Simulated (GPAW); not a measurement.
## Energy-loss spectra of GaN at finite momentum

What would EELS show for GaN at finite q?

Calculated with GPAW 26.7.0; DFT, RPBE, plane-wave PAW (GPAW data sets), scalar-relativistic, RPA, finite momentum transfer.

**1. The structure**

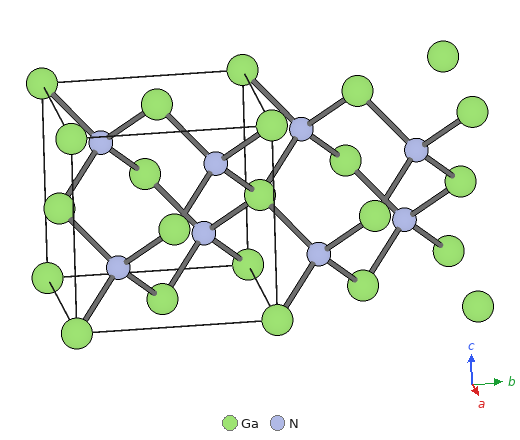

The starting structure, seen slightly off an axis (gallium green, nitrogen light blue). 1×2×1 cells are drawn. This picture shows the conventional cell, with its axes. Bonds to atoms that aren't drawn are left out. Some periodic images of atoms are drawn too.

**2. Ground state**

First the ground state: is it a metal or has it a gap?

This step: DFT, RPBE, plane-wave PAW (GPAW data sets), scalar-relativistic, ground state (GPAW 26.7.0).

gs.py reads:

```python
from ase import Atoms
from ase.dft.bandgap import bandgap
from gpaw import GPAW, PW, FermiDirac

atoms = Atoms(['Ga', 'N'],
              cell=[[0.000000000000, 2.253500607500, 2.253500607500],
                    [2.253500607500, 0.000000000000, 2.253500607500],
                    [2.253500607500, 2.253500607500, 0.000000000000]],
              scaled_positions=[[0.000000000000, 0.000000000000, 0.000000000000],
                                [0.250000000000, 0.250000000000, 0.250000000000]],
              pbc=[True, True, True])
atoms.calc = GPAW(mode=PW(400), xc='RPBE', kpts={'size': (9, 9, 9), 'gamma': True},
                  occupations=FermiDirac(0.05), maxiter=150, txt='gs.txt')
print('energy (eV)', atoms.get_potential_energy())
print('Fermi level (eV)', atoms.calc.get_fermi_level())
print('valence electrons', atoms.calc.get_number_of_electrons())
print('gap (eV)', bandgap(atoms.calc, output=None)[0])
print('direct gap (eV)', bandgap(atoms.calc, direct=True, output=None)[0])
atoms.calc.write('gs.gpw')
```

Command:

```sh
$ OMP_NUM_THREADS=1 python gs.py
```

Numbers of over 12 decimals in the logs are rounded to 6 here.

The program printed:

```text
__  _  _
 | _ |_)|_||  |
 |__||  | ||/\| - 26.7.0

Versions:
  Python: 3.12.14
  ASE:    3.29.0
  Numpy:  2.5.5
  Scipy:  1.18.1
  Libxc:  7.0.0

Input parameters:
  mode=PW(ecut=400.0),
  kpts=MonkhorstPack(size=(9, 9, 9), gamma=True),
  maxiter=150,
  occupations=Occupations(name='fermi-dirac', width=0.05, fixmagmom=False),
  xc=XC(name='RPBE')

Diagonalizing LCAO Hamiltonian
Converting LCAO to pw mode

           N
[...]
|          1 |         6.688 |     2.000 |
|          2 |         6.690 |     2.000 |
[...]
|          6 |        17.033 |     0.000 |
|          7 |        17.033 |     0.000 |

Gap: 1.502 eV
Transition (v -> c):
  (s=0, k=0, n=3, [0.00, 0.00, 0.00]) -> (s=0, k=0, n=4, [0.00, 0.00, 0.00])
No difference between direct/indirect transitions

--- standard output ---
energy (eV) -9.405903
Fermi level (eV) 7.479323
valence electrons 8.0
gap (eV) 1.502041
direct gap (eV) 1.502041
[key lines of the parts left out:]
Converged in 8 steps
Free energy:      -9.405903
dipole moment: (-12.577568, -12.577568, -12.577568)  # |e|*Ang
```

It took 3.1 s on 1 thread of Intel Xeon Platinum 8375C at 2.90GHz (Ice Lake), shared host; peak memory 0.12 GiB.

Read-outs, printed or worked out from the files:

- energy: -9.406 eV
- Fermi energy: 7.479 eV
- gap on the k-mesh: 1.502 eV
- direct gap on the mesh: 1.502 eV
- electrons: 8

There is a gap, 1.50 eV on this mesh (points off the mesh can give less).

**3. Bands for the response**

At the fixed density, many empty bands are solved on the mesh of the response, since the spectrum sums over them.

This step: DFT, RPBE, plane-wave PAW (GPAW data sets), scalar-relativistic, bands at fixed density (GPAW 26.7.0).

nscf.py reads:

```python
from ase.dft.bandgap import bandgap
from gpaw import GPAW, FermiDirac

calc = GPAW('gs.gpw').fixed_density(kpts={'size': (16, 16, 16), 'gamma': True}, nbands=24, convergence={'bands': 18},
                                    occupations=FermiDirac(0.001), txt='nscf.txt')
print('gap (eV)', bandgap(calc, output=None)[0])
print('direct gap (eV)', bandgap(calc, direct=True, output=None)[0])
print('top band over the Fermi level (eV)', min(calc.get_eigenvalues(kpt=k)[17] for k in range(len(calc.get_ibz_k_points()))) - calc.get_fermi_level())
calc.write('full.gpw', mode='all')
```

Command:

```sh
$ OMP_NUM_THREADS=1 python nscf.py
```

The program printed:

```text
Diagonalizing LCAO Hamiltonian
Converting LCAO to pw mode
convergence criteria:
- Maximum integral of absolute [eigenst]ate change: 4e-08 eV^2 / valence electron
maximum number of iterations: 150

SCF iterations
|iter     |      energy | eigst |  dens |
|iter:   1||             | +3.00 |       |
|iter:   2||             | +1.01 |       |
|iter:   3||             | -1.71 |       |
|iter:   4||             | -3.69 |       |
|iter:   5||             | -6.06 |       |
|iter:   6||             | -7.25 |       |
|iter:   7||             | -8.21c|       |
SCF steps: 7
  __  _  _
 | _ |_)|_||  |
 |__||  | ||/\| - 26.7.0

Versions:
  Python: 3.12.14
  ASE:    3.29.0
  Numpy:  2.5.5
  Scipy:  1.18.1
  Libxc:  7.0.0

Input parameters:
  mode=PW(ecut=400.0),
  convergence={'bands': 18},
  gpts=array([15, 15, 15]),
  kpts=MonkhorstPack(size=(16, 16, 16), gamma=True),
  maxiter=150,
  nbands=24,
  occupations=Occupations(name='fermi-dirac', width=0.001, fixmagmom=False),
  parallel={},
  xc=XC(name='RPBE')

--- standard output ---
gap (eV) 1.502041
direct gap (eV) 1.502041
top band over the Fermi level (eV) 28.146219
```

Run time: 13 s. Hardware: 1 thread; peak memory 0.16 GiB.

**4. Loss at finite momentum**

At finite momentum transfer the loss function −Im 1/ε shows plasmons and single-particle transitions.

This step: DFT, RPBE, plane-wave PAW (GPAW data sets), scalar-relativistic, RPA, finite momentum transfer (GPAW 26.7.0).

eels.py reads:

```python
import numpy as np
from gpaw.response.df import DielectricFunction

df = DielectricFunction('full.gpw', frequencies={'type': 'nonlinear', 'domega0': 0.03, 'omega2': 8},
                        ecut=50,
                        eta=0.1,
                        nbands=18,
                        txt='df.txt')
for i, q_c in enumerate([[0.0625000000, 0.0625000000, 0.0000000000], [0.1250000000, 0.1250000000, 0.0000000000], [0.1875000000, 0.1875000000, 0.0000000000], [0.3750000000, 0.3750000000, 0.0000000000], [0.5000000000, 0.5000000000, 0.0000000000]]):
    df.get_eels_spectrum(xc='RPA', q_c=np.array(q_c), filename=f'eels_{i}.csv')
```

Command:

```sh
$ OMP_NUM_THREADS=1 python eels.py
```

The program printed:

```text
Using integrator: PointIntegrator
NonLinearFrequencyDescriptor(from 0.000 to 49.462 eV, 464 points)
Nonperiodic BCs:  [False False False]
Using integrator: PointIntegrator
NonLinearFrequencyDescriptor(from 0.000 to 49.462 eV, 464 points)
Nonperiodic BCs:  [False False False]

Calculating chi0 body with:
    Ground state adapter containing:
    Number of spins: 1
    Number of kpoints: 4096
    Number of irreducible kpoints: 145
    Number of completely occupied states: 4
    Number of partially occupied states: 4

    Linear response parametrization:
    q_c: [0.0625, 0.0625, 0.0]
    Number of frequency points: 464
    Planewave cutoff: 50.0
    Number of bands: 18
    Number of planewaves: 15
    Broadening (eta): 0.1

Integrating chi0 body.

Symmetries of q_c:
    Direct symmetries (Uq -> q): 4
    Indirect symmetries (TUq -> q): 4
In total 8 allowed symmetries.

648 groups of equivalent kpoints. 84.1796875% reduction.

Integral kind: spectral function
```

It took 17 s on 1 thread; peak memory 0.21 GiB.

This step gave:

```
centre of weight of the strongest loss peak in the window : 21.22 eV
```

The loss function −Im 1/ε(q,E) has structure finer than the step of the table below, so its rows give means over 2.5 eV, whole bins alone (the curve runs from 0 to 28.0 eV). Peaks (eV: height): q = 0.17 Å⁻¹ 20.44: 2.93, 21.89: 3.20; q = 0.35 Å⁻¹ 19.69: 2.24, 22.58: 2.76; q = 0.52 Å⁻¹ 19.57: 1.86, 22.44: 2.80; q = 1.05 Å⁻¹ 18.74: 1.30, 22.44: 1.29, 26.43: 1.52; q = 1.39 Å⁻¹ 15.34: 0.627, 22.16: 0.767, 26.95: 1.25.

The momentum lies along (0.00, 0.00, 1.00); shown as far as the bands summed reach, 28 eV. The loss function −Im 1/ε(q,E) by energy loss; means over each step:

```tsv
energy loss (eV)	q = 0.17 Å⁻¹	q = 0.35 Å⁻¹	q = 0.52 Å⁻¹	q = 1.05 Å⁻¹	q = 1.39 Å⁻¹
2.5	0.0277	0.0193	0.00972	0.00128	0.00109
5.0	0.0562	0.0509	0.0449	0.0188	0.0108
7.5	0.154	0.146	0.134	0.0828	0.0521
10.0	0.197	0.194	0.173	0.121	0.0993
12.5	0.209	0.211	0.215	0.194	0.165
15.0	0.404	0.428	0.454	0.507	0.425
17.5	0.960	0.995	1.03	0.810	0.553
20.0	2.29	1.99	1.64	0.979	0.672
22.5	2.34	2.27	2.05	0.998	0.674
25.0	1.35	1.38	1.40	1.14	0.688
```

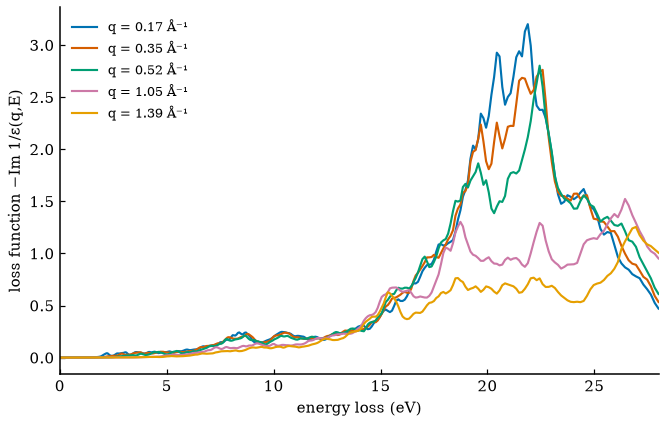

Loss function −Im 1/ε(q,E), plotted against energy loss.

**5. Results**

* centre of weight of the strongest loss peak in the window (loss at finite momentum, q = 0.17 per Å): 21.2 eV

In words: At q = 0.17 Å⁻¹ the loss function has distinct maxima near 19.7 eV, 20.5 eV, 21.9 eV and 24.5 eV. Heights and fine structure depend on the k-mesh and the broadening typed. The window ends at 28 eV, and stronger loss can lie above it. Excitons are missing, and the RPBE gap sets the onset of loss too low as a rule. Besides steps told in other documents, this task had 1 run with a known fault of program or setting; those not told in a step above aren't shown.

[Machine, clock and banner lines and Python warnings are left out of the logs.]

[Logs are printed without paths, hosts, clocks, repeated set-up lines and the standing remarks that a program may print on its own settings, such as how far it seeks lower states.]

[Hosts, paths, dates, database ids (printed as entryN), source tags and the programs' standing remarks are cut or masked in the printed files.]
